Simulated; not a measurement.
**Run report: CH10AsNSi, geometry relaxation (part 1 of 4)**

CH10AsNSi, computed with RKS PBE0-D4/def2-TZVP.

The geometry is a transition state displaced along its imaginary mode. The reaction was set up to form Si1–As8 and N2–H7 and to break Si1–N2 and H7–As8 (atoms counted from 1 in the order of the input); sticks are drawn by distance alone. Figures and captions count atoms from 1; the log counts them from 0 in places.

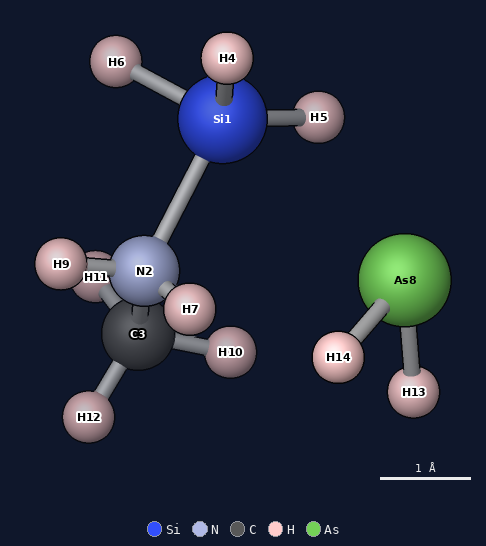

Figure 1. The starting structure (ball-and-stick view, seen at a tilt; atoms are numbered from 1 in the order of the input). Bond lengths as drawn: As–H 1.54 to 1.55 Å, C–H 1.09 Å, C–N 1.48 Å, H–N 0.85 to 1.03 Å, H–Si 1.46 to 1.54 Å and N–Si 1.91 Å.

Input:
```yaml
crystal:
  periodic: [false, false, false]
  atoms:
    - {symbol: Si, position_ang: [-0.108370, 0.161715, 1.544299]}
    - {symbol: N, position_ang: [0.567636, -0.556026, -0.096001]}
    - {symbol: C, position_ang: [-0.422551, -1.383414, -0.827099]}
    - {symbol: H, position_ang: [0.886337, 0.970371, 2.251991]}
    - {symbol: H, position_ang: [-1.540620, 0.466709, 1.472454]}
    - {symbol: H, position_ang: [-0.058072, -1.209100, 2.237356]}
    - {symbol: H, position_ang: [0.730025, 0.146672, -0.540785]}
    - {symbol: As, position_ang: [-0.038352, 2.559720, -0.341649]}
    - {symbol: H, position_ang: [1.446251, -1.070003, 0.048712]}
    - {symbol: H, position_ang: [-1.235394, -0.709752, -1.101255]}
    - {symbol: H, position_ang: [-0.795564, -2.178907, -0.179907]}
    - {symbol: H, position_ang: [0.033203, -1.807894, -1.719679]}
    - {symbol: H, position_ang: [-0.762253, 2.082487, -1.617307]}
    - {symbol: H, position_ang: [1.297624, 2.527621, -1.131031]}
basis:
  gaussian: {orbitals: def2-TZVP}
hamiltonian: {xc: pbe0, dispersion: d4}
relax: {f_tol: 0.005, max_steps: 200}
```

Command:
```bash
dft run in.yaml --threads 8 --pin off --events-out ev --progress --plain --max-ram 19148MiB
```

Output:
```
Functional definition: PBE0
  name "PBE0"
  cite "Adamo & Barone, J. Chem. Phys. 110, 6158 (1999) doi:10.1063/1.478522"
  cite "Perdew, Burke & Ernzerhof, Phys. Rev. Lett. 77, 3865 (1996) doi:10.1103/PhysRevLett.77.3865"
  parent pbe
  parameter a = 0.25
  parameter kappa = 0.804
  parameter beta = 0.06672455060314922
  exchange = (1 - a)*pbe_x(kappa = kappa, mu = beta*pi^2/3) + a*exact_x
  correlation = pbe_c(beta = beta)
1466 factors; their error is unknown
mean field evaluation 1: about -71388.3010 eV, gradient 5.1e1 eV
mean field evaluation 2: about -71386.1476 eV, gradient 5.9e1 eV
mean field evaluation 4: about -71393.5708 eV, gradient 2.8e0 eV
mean field evaluation 8: about -71393.5880 eV, gradient 2.6e-2 eV
mean field evaluation 16: about -71393.8582 eV, gradient 1.0e-4 eV
mean field -71393.85820166 eV, -2623.6758964157 hartree, gradient 4.8e-5 eV, S^2 0.000000; 0 other end points of the search recorded, 0 dependent functions left out
the calculation of the forces begins
reference -71393.85823603 eV, -2623.6758976788 hartree; 35, 35 occupied and 172, 172 virtual orbitals, 1466 factors
relax step   1: F+E_penalty+E_count = -71394.13080735 eV  Δ(F+E_penalty+E_count) = +0.000e0 eV  max|allowed force component| = 1.123e1 eV/Å  Δτ_max = 0.0000 Å  (28 SCF iters, accepted)
these checks for a lower state are left out or cut short: starts, cluster_reference, orbital_swaps, neighbouring_geometries, increment
1466 factors; their error is unknown
mean field -71394.99952983 eV, -2623.7178394524 hartree, gradient 9.9e-6 eV, S^2 0.000000; 0 other end points of the search recorded, 0 dependent functions left out
the calculation of the forces begins
reference -71394.99956334 eV, -2623.7178406840 hartree; 35, 35 occupied and 172, 172 virtual orbitals, 1466 factors
relax step   2: F+E_penalty+E_count = -71395.27662449 eV  Δ(F+E_penalty+E_count) = -1.146e0 eV  max|allowed force component| = 1.490e0 eV/Å  Δτ_max = 0.1949 Å  (31 SCF iters, accepted)
[... from here on the SCF iterations and repeated set-up lines of each step are left out, up to the last step ...]
relax step   3: F+E_penalty+E_count = -71395.37830836 eV  Δ(F+E_penalty+E_count) = -1.017e-1 eV  max|allowed force component| = 6.477e-1 eV/Å  Δτ_max = 0.1946 Å  (29 SCF iters, accepted)
relax step   4: F+E_penalty+E_count = -71395.34924247 eV  Δ(F+E_penalty+E_count) = +2.907e-2 eV  max|allowed force component| = 1.122e0 eV/Å  Δτ_max = 0.1914 Å  (30 SCF iters, rejected (line search))
relax step   5: F+E_penalty+E_count = -71395.44117819 eV  Δ(F+E_penalty+E_count) = -6.287e-2 eV  max|allowed force component| = 4.328e-1 eV/Å  Δτ_max = 0.0956 Å  (30 SCF iters, accepted)
relax step   6: F+E_penalty+E_count = -71395.47713283 eV  Δ(F+E_penalty+E_count) = -3.595e-2 eV  max|allowed force component| = 2.671e-1 eV/Å  Δτ_max = 0.0978 Å  (30 SCF iters, accepted)
relax step   7: F+E_penalty+E_count = -71395.50407047 eV  Δ(F+E_penalty+E_count) = -2.694e-2 eV  max|allowed force component| = 1.670e-1 eV/Å  Δτ_max = 0.1499 Å  (30 SCF iters, accepted)
relax step   8: F+E_penalty+E_count = -71395.54457229 eV  Δ(F+E_penalty+E_count) = -4.050e-2 eV  max|allowed force component| = 3.737e-1 eV/Å  Δτ_max = 0.1955 Å  (30 SCF iters, accepted)
relax step   9: F+E_penalty+E_count = -71395.60483916 eV  Δ(F+E_penalty+E_count) = -6.027e-2 eV  max|allowed force component| = 5.163e-1 eV/Å  Δτ_max = 0.1955 Å  (30 SCF iters, accepted)
relax step  10: F+E_penalty+E_count = -71395.69777932 eV  Δ(F+E_penalty+E_count) = -9.294e-2 eV  max|allowed force component| = 6.672e-1 eV/Å  Δτ_max = 0.1965 Å  (30 SCF iters, accepted)
relax step  11: F+E_penalty+E_count = -71395.82375393 eV  Δ(F+E_penalty+E_count) = -1.260e-1 eV  max|allowed force component| = 9.070e-1 eV/Å  Δτ_max = 0.1965 Å  (29 SCF iters, accepted)
relax step  12: F+E_penalty+E_count = -71395.97587032 eV  Δ(F+E_penalty+E_count) = -1.521e-1 eV  max|allowed force component| = 6.428e-1 eV/Å  Δτ_max = 0.1930 Å  (30 SCF iters, accepted)
relax step  13: F+E_penalty+E_count = -71396.12354389 eV  Δ(F+E_penalty+E_count) = -1.477e-1 eV  max|allowed force component| = 4.693e-1 eV/Å  Δτ_max = 0.1994 Å  (29 SCF iters, accepted)
relax step  14: F+E_penalty+E_count = -71396.19948028 eV  Δ(F+E_penalty+E_count) = -7.594e-2 eV  max|allowed force component| = 3.531e-1 eV/Å  Δτ_max = 0.1998 Å  (29 SCF iters, accepted)
relax step  15: F+E_penalty+E_count = -71396.21840012 eV  Δ(F+E_penalty+E_count) = -1.892e-2 eV  max|allowed force component| = 3.404e-1 eV/Å  Δτ_max = 0.1936 Å  (30 SCF iters, accepted)
relax step  16: F+E_penalty+E_count = -71396.22851826 eV  Δ(F+E_penalty+E_count) = -1.012e-2 eV  max|allowed force component| = 2.007e-1 eV/Å  Δτ_max = 0.0823 Å  (30 SCF iters, accepted)
relax step  17: F+E_penalty+E_count = -71396.23137618 eV  Δ(F+E_penalty+E_count) = -2.858e-3 eV  max|allowed force component| = 1.385e-1 eV/Å  Δτ_max = 0.2000 Å  (29 SCF iters, accepted)
relax step  18: F+E_penalty+E_count = -71396.23857559 eV  Δ(F+E_penalty+E_count) = -7.199e-3 eV  max|allowed force component| = 3.746e-2 eV/Å  Δτ_max = 0.1259 Å  (30 SCF iters, accepted)
relax step  19: F+E_penalty+E_count = -71396.23910017 eV  Δ(F+E_penalty+E_count) = -5.246e-4 eV  max|allowed force component| = 2.365e-2 eV/Å  Δτ_max = 0.0120 Å  (31 SCF iters, accepted)
relax step  20: F+E_penalty+E_count = -71396.23926680 eV  Δ(F+E_penalty+E_count) = -1.666e-4 eV  max|allowed force component| = 3.727e-2 eV/Å  Δτ_max = 0.0201 Å  (30 SCF iters, accepted)
relax step  21: F+E_penalty+E_count = -71396.24003156 eV  Δ(F+E_penalty+E_count) = -7.648e-4 eV  max|allowed force component| = 5.973e-2 eV/Å  Δτ_max = 0.0722 Å  (31 SCF iters, accepted)
relax step  22: F+E_penalty+E_count = -71396.23530820 eV  Δ(F+E_penalty+E_count) = +4.723e-3 eV  max|allowed force component| = 3.391e-1 eV/Å  Δτ_max = 0.1956 Å  (29 SCF iters, rejected (line search))
relax step  23: F+E_penalty+E_count = -71396.24185791 eV  Δ(F+E_penalty+E_count) = -1.826e-3 eV  max|allowed force component| = 1.318e-1 eV/Å  Δτ_max = 0.0977 Å  (29 SCF iters, accepted)
relax step  24: F+E_penalty+E_count = -71396.24428562 eV  Δ(F+E_penalty+E_count) = -2.428e-3 eV  max|allowed force component| = 1.216e-1 eV/Å  Δτ_max = 0.0976 Å  (29 SCF iters, accepted)
relax step  25: F+E_penalty+E_count = -71396.24023899 eV  Δ(F+E_penalty+E_count) = +4.047e-3 eV  max|allowed force component| = 3.827e-1 eV/Å  Δτ_max = 0.1485 Å  (29 SCF iters, rejected (line search))
relax step  26: F+E_penalty+E_count = -71396.24854605 eV  Δ(F+E_penalty+E_count) = -4.260e-3 eV  max|allowed force component| = 6.991e-2 eV/Å  Δτ_max = 0.0743 Å  (29 SCF iters, accepted)
relax step  27: F+E_penalty+E_count = -71396.25238599 eV  Δ(F+E_penalty+E_count) = -3.840e-3 eV  max|allowed force component| = 8.429e-2 eV/Å  Δτ_max = 0.0733 Å  (29 SCF iters, accepted)
relax step  28: F+E_penalty+E_count = -71396.25628932 eV  Δ(F+E_penalty+E_count) = -3.903e-3 eV  max|allowed force component| = 1.572e-1 eV/Å  Δτ_max = 0.1116 Å  (28 SCF iters, accepted)
relax step  29: F+E_penalty+E_count = -71396.25765997 eV  Δ(F+E_penalty+E_count) = -1.371e-3 eV  max|allowed force component| = 3.583e-1 eV/Å  Δτ_max = 0.1642 Å  (29 SCF iters, accepted)
relax step  30: F+E_penalty+E_count = -71396.27311968 eV  Δ(F+E_penalty+E_count) = -1.546e-2 eV  max|allowed force component| = 5.047e-2 eV/Å  Δτ_max = 0.1308 Å  (30 SCF iters, accepted)
relax step  31: F+E_penalty+E_count = -71396.27690155 eV  Δ(F+E_penalty+E_count) = -3.782e-3 eV  max|allowed force component| = 1.771e-1 eV/Å  Δτ_max = 0.1494 Å  (29 SCF iters, accepted)
relax step  32: F+E_penalty+E_count = -71396.26965900 eV  Δ(F+E_penalty+E_count) = +7.243e-3 eV  max|allowed force component| = 4.498e-1 eV/Å  Δτ_max = 0.1946 Å  (29 SCF iters, rejected (line search))
relax step  33: F+E_penalty+E_count = -71396.28323390 eV  Δ(F+E_penalty+E_count) = -6.332e-3 eV  max|allowed force component| = 5.851e-2 eV/Å  Δτ_max = 0.0973 Å  (29 SCF iters, accepted)
relax step  34: F+E_penalty+E_count = -71396.28812420 eV  Δ(F+E_penalty+E_count) = -4.890e-3 eV  max|allowed force component| = 9.617e-2 eV/Å  Δτ_max = 0.0975 Å  (28 SCF iters, accepted)
relax step  35: F+E_penalty+E_count = -71396.29025695 eV  Δ(F+E_penalty+E_count) = -2.133e-3 eV  max|allowed force component| = 2.614e-1 eV/Å  Δτ_max = 0.1457 Å  (29 SCF iters, accepted)
relax step  36: F+E_penalty+E_count = -71396.29377531 eV  Δ(F+E_penalty+E_count) = -3.518e-3 eV  max|allowed force component| = 1.978e-1 eV/Å  Δτ_max = 0.0511 Å  (29 SCF iters, accepted)
relax step  37: F+E_penalty+E_count = -71396.29808052 eV  Δ(F+E_penalty+E_count) = -4.305e-3 eV  max|allowed force component| = 5.370e-2 eV/Å  Δτ_max = 0.0743 Å  (29 SCF iters, accepted)
relax step  38: F+E_penalty+E_count = -71396.29925052 eV  Δ(F+E_penalty+E_count) = -1.170e-3 eV  max|allowed force component| = 1.415e-1 eV/Å  Δτ_max = 0.1886 Å  (29 SCF iters, accepted)
relax step  39: F+E_penalty+E_count = -71396.30522074 eV  Δ(F+E_penalty+E_count) = -5.970e-3 eV  max|allowed force component| = 1.199e-1 eV/Å  Δτ_max = 0.0504 Å  (29 SCF iters, accepted)
relax step  40: F+E_penalty+E_count = -71396.30842336 eV  Δ(F+E_penalty+E_count) = -3.203e-3 eV  max|allowed force component| = 6.466e-2 eV/Å  Δτ_max = 0.0578 Å  (29 SCF iters, accepted)
relax step  41: F+E_penalty+E_count = -71396.30961605 eV  Δ(F+E_penalty+E_count) = -1.193e-3 eV  max|allowed force component| = 4.468e-1 eV/Å  Δτ_max = 0.1959 Å  (29 SCF iters, accepted)
relax step  42: F+E_penalty+E_count = -71396.31686011 eV  Δ(F+E_penalty+E_count) = -7.244e-3 eV  max|allowed force component| = 1.716e-1 eV/Å  Δτ_max = 0.0356 Å  (30 SCF iters, accepted)
relax step  43: F+E_penalty+E_count = -71396.32777121 eV  Δ(F+E_penalty+E_count) = -1.091e-2 eV  max|allowed force component| = 4.717e-2 eV/Å  Δτ_max = 0.2000 Å  (29 SCF iters, accepted)
relax step  44: F+E_penalty+E_count = -71396.32890716 eV  Δ(F+E_penalty+E_count) = -1.136e-3 eV  max|allowed force component| = 3.546e-2 eV/Å  Δτ_max = 0.0352 Å  (31 SCF iters, accepted)
relax step  45: F+E_penalty+E_count = -71396.32680799 eV  Δ(F+E_penalty+E_count) = +2.099e-3 eV  max|allowed force component| = 5.009e-1 eV/Å  Δτ_max = 0.1951 Å  (29 SCF iters, rejected (line search))
relax step  46: F+E_penalty+E_count = -71396.33325076 eV  Δ(F+E_penalty+E_count) = -4.344e-3 eV  max|allowed force component| = 2.642e-2 eV/Å  Δτ_max = 0.0974 Å  (29 SCF iters, accepted)
relax step  47: F+E_penalty+E_count = -71396.33528218 eV  Δ(F+E_penalty+E_count) = -2.031e-3 eV  max|allowed force component| = 1.381e-1 eV/Å  Δτ_max = 0.0975 Å  (29 SCF iters, accepted)
relax step  48: F+E_penalty+E_count = -71396.33579523 eV  Δ(F+E_penalty+E_count) = -5.130e-4 eV  max|allowed force component| = 1.198e-1 eV/Å  Δτ_max = 0.0460 Å  (29 SCF iters, accepted)
relax step  49: F+E_penalty+E_count = -71396.33691819 eV  Δ(F+E_penalty+E_count) = -1.123e-3 eV  max|allowed force component| = 7.248e-2 eV/Å  Δτ_max = 0.0254 Å  (31 SCF iters, accepted)
relax step  50: F+E_penalty+E_count = -71396.33704961 eV  Δ(F+E_penalty+E_count) = -1.314e-4 eV  max|allowed force component| = 2.528e-2 eV/Å  Δτ_max = 0.0269 Å  (31 SCF iters, accepted)
relax step  51: F+E_penalty+E_count = -71396.33737879 eV  Δ(F+E_penalty+E_count) = -3.292e-4 eV  max|allowed force component| = 1.042e-2 eV/Å  Δτ_max = 0.0112 Å  (32 SCF iters, accepted)
relax step  52: F+E_penalty+E_count = -71396.33744760 eV  Δ(F+E_penalty+E_count) = -6.880e-5 eV  max|allowed force component| = 1.033e-2 eV/Å  Δτ_max = 0.0104 Å  (32 SCF iters, accepted)
relax step  53: F+E_penalty+E_count = -71396.33748944 eV  Δ(F+E_penalty+E_count) = -4.184e-5 eV  max|allowed force component| = 5.176e-3 eV/Å  Δτ_max = 0.0107 Å  (31 SCF iters, accepted)
relax step  54: F+E_penalty+E_count = -71396.33752336 eV  Δ(F+E_penalty+E_count) = -3.392e-5 eV  max|allowed force component| = 3.792e-3 eV/Å  Δτ_max = 0.0100 Å  (32 SCF iters, accepted)
relax step  55: F+E_penalty+E_count = -71396.33756545 eV  Δ(F+E_penalty+E_count) = -4.209e-5 eV  max|allowed force component| = 5.505e-3 eV/Å  Δτ_max = 0.0104 Å  (32 SCF iters, accepted)
relax step  56: F+E_penalty+E_count = -71396.33765160 eV  Δ(F+E_penalty+E_count) = -8.615e-5 eV  max|allowed force component| = 1.468e-2 eV/Å  Δτ_max = 0.0241 Å  (31 SCF iters, accepted)
relax step  57: F+E_penalty+E_count = -71396.33768079 eV  Δ(F+E_penalty+E_count) = -2.919e-5 eV  max|allowed force component| = 3.977e-2 eV/Å  Δτ_max = 0.0509 Å  (29 SCF iters, accepted)
relax step  58: F+E_penalty+E_count = -71396.33775793 eV  Δ(F+E_penalty+E_count) = -7.714e-5 eV  max|allowed force component| = 3.800e-2 eV/Å  Δτ_max = 0.0149 Å  (31 SCF iters, accepted)
relax step  59: F+E_penalty+E_count = -71396.33787642 eV  Δ(F+E_penalty+E_count) = -1.185e-4 eV  max|allowed force component| = 1.956e-2 eV/Å  Δτ_max = 0.0162 Å  (31 SCF iters, accepted)
relax step  60: F+E_penalty+E_count = -71396.33793032 eV  Δ(F+E_penalty+E_count) = -5.390e-5 eV  max|allowed force component| = 1.985e-2 eV/Å  Δτ_max = 0.0124 Å  (31 SCF iters, accepted)
relax step  61: F+E_penalty+E_count = -71396.33798036 eV  Δ(F+E_penalty+E_count) = -5.004e-5 eV  max|allowed force component| = 3.030e-2 eV/Å  Δτ_max = 0.0284 Å  (31 SCF iters, accepted)
relax step  62: F+E_penalty+E_count = -71396.33801748 eV  Δ(F+E_penalty+E_count) = -3.711e-5 eV  max|allowed force component| = 2.342e-2 eV/Å  Δτ_max = 0.0048 Å  (32 SCF iters, accepted)
relax step  63: F+E_penalty+E_count = -71396.33808280 eV  Δ(F+E_penalty+E_count) = -6.532e-5 eV  max|allowed force component| = 1.450e-2 eV/Å  Δτ_max = 0.0133 Å  (31 SCF iters, accepted)
relax step  64: F+E_penalty+E_count = -71396.33813161 eV  Δ(F+E_penalty+E_count) = -4.881e-5 eV  max|allowed force component| = 1.329e-2 eV/Å  Δτ_max = 0.0191 Å  (31 SCF iters, accepted)
relax step  65: F+E_penalty+E_count = -71396.33817535 eV  Δ(F+E_penalty+E_count) = -4.373e-5 eV  max|allowed force component| = 1.664e-2 eV/Å  Δτ_max = 0.0281 Å  (31 SCF iters, accepted)
relax step  66: F+E_penalty+E_count = -71396.33819865 eV  Δ(F+E_penalty+E_count) = -2.330e-5 eV  max|allowed force component| = 1.720e-2 eV/Å  Δτ_max = 0.0206 Å  (31 SCF iters, accepted)
relax step  67: F+E_penalty+E_count = -71396.33818703 eV  Δ(F+E_penalty+E_count) = +1.162e-5 eV  max|allowed force component| = 1.313e-2 eV/Å  Δτ_max = 0.0237 Å  (31 SCF iters, rejected (line search))
relax step  68: F+E_penalty+E_count = -71396.33820403 eV  Δ(F+E_penalty+E_count) = -5.379e-6 eV  max|allowed force component| = 1.125e-2 eV/Å  Δτ_max = 0.0117 Å  (31 SCF iters, accepted)
relax step  69: F+E_penalty+E_count = -71396.33816012 eV  Δ(F+E_penalty+E_count) = +4.391e-5 eV  max|allowed force component| = 1.628e-2 eV/Å  Δτ_max = 0.0201 Å  (31 SCF iters, rejected (line search))
these checks for a lower state are left out or cut short: starts, cluster_reference, orbital_swaps, neighbouring_geometries, increment
1466 factors; their error is unknown
mean field -71396.08129830 eV, -2623.7575937106 hartree, gradient 6.6e-6 eV, S^2 0.000000; 0 other end points of the search recorded, 0 dependent functions left out
the calculation of the forces begins
reference -71396.08133483 eV, -2623.7575950528 hartree; 35, 35 occupied and 172, 172 virtual orbitals, 1466 factors
relax step  70: F+E_penalty+E_count = -71396.33822774 eV  Δ(F+E_penalty+E_count) = -2.371e-5 eV  max|allowed force component| = 4.417e-3 eV/Å  Δτ_max = 0.0088 Å  (32 SCF iters, accepted)
1466 factors; their error is unknown
mean field evaluation 512: about -71395.7841 eV, gradient 3.5e0 eV
```

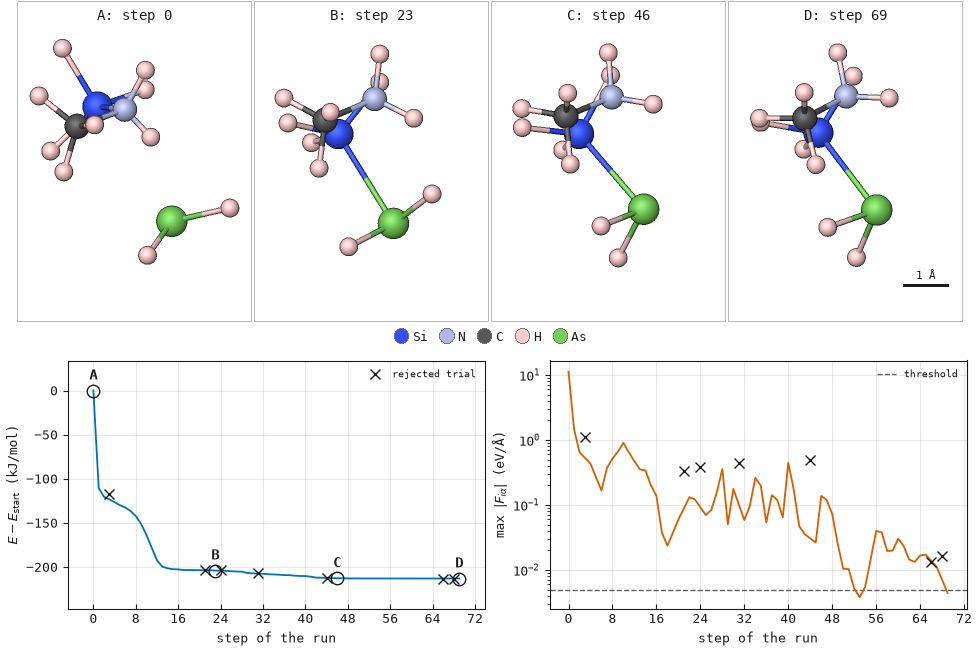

Figure 2. Frames of the relaxation (ball-and-stick view, seen at a tilt) above the curves, on which the letters mark them (the first geometry is step 0 here and step 1 in the log).

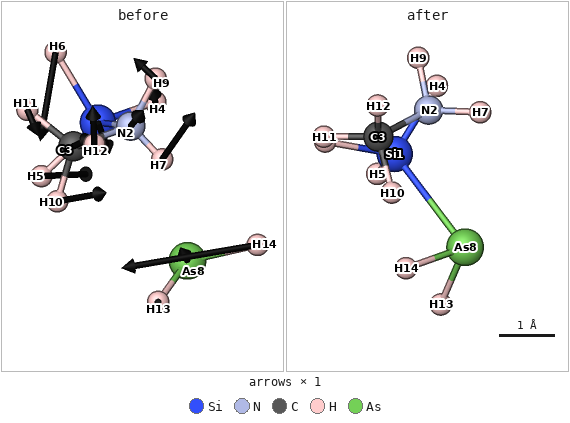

Figure 3. Before (left) and after (right) the relaxation, at one scale (ball-and-stick view, seen at a tilt). The black arrows give the displacements, at true length. After 69 geometry steps the energy has fallen by 213.0 kJ/mol. Largest force component: 11 eV/Å at the start, 0.0044 eV/Å at the end. The line search rejected the trial steps at points 3, 21, 24, 31, 44, 66, 68 (counted from 0) and went back. The largest move after the best rigid fit is that of H14, 2.60 Å. By element the largest moves are H 2.60 Å, Si 0.83 Å, C 0.64 Å, N 0.59 Å, As 0.39 Å. Among the contacts that change: Si1–N2 1.914 → 2.998 Å, Si1–As8 3.052 → 2.363 Å, N2–H7 0.847 → 1.012 Å, Si1–H6 1.537 → 1.485 Å. New bonds form: Si1–As8 (3.05 → 2.36 Å). Bonds break: Si1–N2 (1.91 → 3.00 Å). Among the angles that change: H4–Si1–H5 124.9° → 106.5°, H4–Si1–H6 104.6° → 110.1°, N2–C3–H12 110.0° → 114.7°. (Atoms are counted from 1 in the order of the input.)

```
mean field -71396.08129830 eV, -2623.7575937106 hartree, gradient 6.6e-6 eV, S^2 0.000000; 1 other end points of the search recorded, 0 dependent functions left out
the calculation of the forces begins
reference -71396.08133483 eV, -2623.7575950528 hartree; 35, 35 occupied and 172, 172 virtual orbitals, 1466 factors
Total energy: -71396.33826426 eV, -2623.7670370353 hartree
Atom 0 at    -0.397001     0.891331     1.648185 Å, force    -0.001963     0.004417    -0.001210 eV/Å
Atom 1 at     1.045167    -0.806789    -0.358588 Å, force    -0.001003    -0.004033    -0.001325 eV/Å
Atom 2 at     0.187019    -1.556175    -1.261845 Å, force    -0.000335     0.002260     0.001919 eV/Å
Atom 3 at     0.934638     0.560261     2.216614 Å, force    -0.000419    -0.000588    -0.001173 eV/Å
Atom 4 at    -1.105299     1.710695     2.675928 Å, force     0.000359    -0.001582     0.001490 eV/Å
Atom 5 at    -1.189647    -0.348956     1.450522 Å, force     0.001508    -0.000685    -0.000799 eV/Å
Atom 6 at     1.850592    -0.435355    -0.846390 Å, force    -0.000762     0.000962     0.000356 eV/Å
Atom 7 at    -0.153616     2.181025    -0.317118 Å, force    -0.000641     0.000680     0.000347 eV/Å
Atom 8 at     1.396674    -1.400826     0.381589 Å, force    -0.000252     0.000265     0.000017 eV/Å
Atom 9 at    -0.152651    -0.899574    -2.065196 Å, force     0.000441    -0.001576     0.001631 eV/Å
Atom 10 at    -0.700582    -1.890680    -0.720206 Å, force     0.002004     0.000907    -0.001573 eV/Å
Atom 11 at     0.658770    -2.435082    -1.719838 Å, force    -0.000381    -0.000218    -0.000424 eV/Å
```

Run time: a run of the PBE0-D4/def2-TZVP calculation behind this (14 atoms in its input) needed 2.8 min of wall time on 8 threads of Arm Neoverse V1. The host was shared, and the program was a development build.
